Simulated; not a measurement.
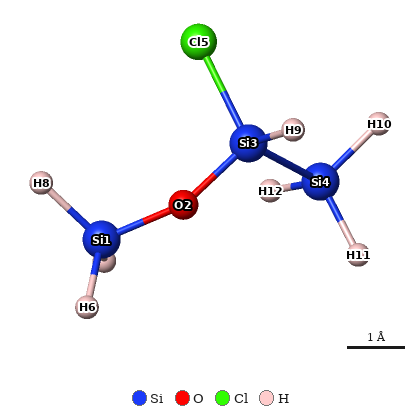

*The input geometry (ball-and-stick view, seen at a tilt; atoms are numbered from 1 in the order of the input).*

Bond lengths as drawn: Cl–Si 2.06 Å, H–Si 1.48 to 1.49 Å, O–Si 1.63 to 1.64 Å and Si–Si 2.34 Å.

# Single-point calculation, with input and output: Si3H7ClO (charge +4)

- system: Si3H7ClO, charge +4
- method: UKS B3LYP5/pcseg-2

Some settings of this run were made unusual or wrong on purpose. The geometry comes from this level: PBE0-D4/def2-TZVP.

**The input**
```yaml
crystal:
  periodic: [false, false, false]
  atoms:
    - {symbol: Si, position_ang: [-2.066716, -0.815661, -0.527855]}
    - {symbol: O, position_ang: [-1.073256, -0.109196, 0.574336]}
    - {symbol: Si, position_ang: [0.177416, 0.911984, 0.771723]}
    - {symbol: Si, position_ang: [2.195215, -0.069109, 0.106004]}
    - {symbol: Cl, position_ang: [-0.109061, 2.582987, -0.406973]}
    - {symbol: H, position_ang: [-2.852820, -1.853020, 0.180473]}
    - {symbol: H, position_ang: [-1.258385, -1.444407, -1.604878]}
    - {symbol: H, position_ang: [-2.974505, 0.198029, -1.117899]}
    - {symbol: H, position_ang: [0.162945, 1.376031, 2.178512]}
    - {symbol: H, position_ang: [3.305455, 0.901133, 0.294282]}
    - {symbol: H, position_ang: [2.467115, -1.287505, 0.915457]}
    - {symbol: H, position_ang: [2.103897, -0.446464, -1.329183]}
basis:
  gaussian: {orbitals: pcseg-2}
total_charge: 4
magnetization: {spin_polarized: true, initial_magnetization: 0}
hamiltonian: {xc: {name: B3LYP5}}
```

Machine: 4 threads of AMD EPYC, 23 GiB of memory available, shared host.

Run as:
```bash
dft run in.yaml --threads 4 --pin off --events-out ev --progress --plain --max-ram 10444MiB
```

**Log**
```
Functional definition: B3LYP5
  name "B3LYP5"
  cite "Stephens, Devlin, Chabalowski & Frisch, J. Phys. Chem. 98, 11623 (1994) doi:10.1021/j100096a001"
  cite "Becke, Phys. Rev. A 38, 3098 (1988) doi:10.1103/PhysRevA.38.3098"
  cite "Lee, Yang & Parr, Phys. Rev. B 37, 785 (1988) doi:10.1103/PhysRevB.37.785"
  cite "Vosko, Wilk & Nusair, Can. J. Phys. 58, 1200 (1980) doi:10.1139/p80-159"
  parameter a0 = 0.2
  parameter ax = 0.72
  parameter ac = 0.81
  exchange = (1 - a0 - ax)*slater_x + ax*b88_x + a0*exact_x
  correlation = (1 - ac)*vwn5_c + ac*lyp_c
1640 factors; their error is unknown
mean field evaluation 1: about -38166.0139 eV, gradient 1.1e2 eV
mean field evaluation 2: about -36637.2602 eV, gradient 3.7e2 eV
mean field evaluation 4: about -38155.4420 eV, gradient 1.0e2 eV
mean field evaluation 8: about -38243.7221 eV, gradient 1.1e1 eV
mean field evaluation 16: about -38246.6483 eV, gradient 4.4e0 eV
mean field evaluation 32: about -38209.9047 eV, gradient 6.2e1 eV
mean field evaluation 64: about -38247.3438 eV, gradient 4.3e-2 eV
mean field evaluation 96: about -38234.5821 eV, gradient 3.6e1 eV
mean field evaluation 128: about -38247.0773 eV, gradient 3.8e0 eV
mean field evaluation 160: about -38247.1151 eV, gradient 4.3e-1 eV
mean field -38247.34392258 eV, -1405.5639641741 hartree, gradient 1.6e-6 eV, S^2 1.698907; 12 other end points of the search recorded, 0 dependent functions left out
reference -38247.34423990 eV, -1405.5639758352 hartree; 35, 35 occupied and 229, 229 virtual orbitals, 1640 factors
Total energy: -38247.34423990 eV, -1405.5639758352 hartree
```

**Outcome**

- outcome: converged
- total energy: −38247.3442 eV
- ⟨S²⟩: 1.699
- SCF solution under orbital rotations: stable
- wall time: 77 s (CPU time 4.9 min)
- peak memory: 1.6 GiB

This input holds a deliberate fault: charge. The program still converged, but the numbers can't be taken as results for the intended system. ⟨S²⟩ is 1.70 against 0.00 for a pure state: the solution is spin-contaminated.
